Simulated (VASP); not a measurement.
# Electronic density of states of Al₂Au

Al₂Au (space group Fm3̄m, No. 225), a = 5.960 Å. An LDA calculation by VASP (10 × 10 × 10 k-points). The cell was relaxed with LDA. Zero is the Fermi level.

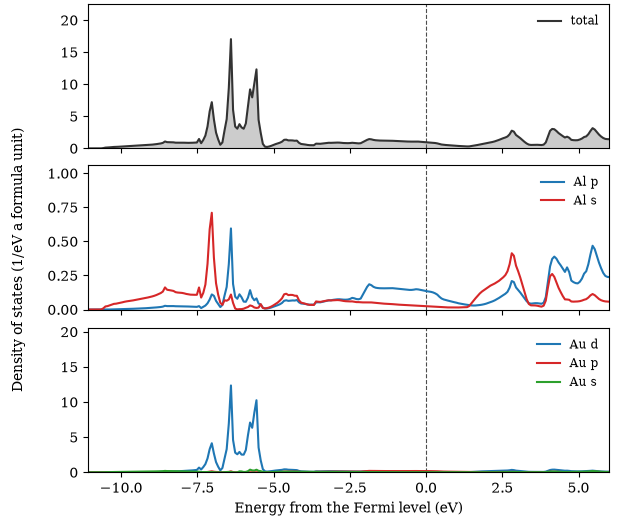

At the Fermi level there are 0.96 states per eV and formula unit. From about −10.6 eV up to zero the filled states follow one another without a break and hold 17 electrons a formula unit; taken together they are mainly Au d (about 50 %). The curves by orbital and the shares of the total count only what lies inside spheres round the atoms; the rest lies between them. Spin–orbit coupling is left out; with Au in the crystal it would split and shift some of these bands.

Cost of the run (VASP, SCF and DOS, LDA, Al2Au, 3 atoms, k-mesh 10×10×10, cutoff 400 eV): 8.4 s of wall time on 2 MPI ranks of Intel Xeon 6975P-C (Granite Rapids), shared host.
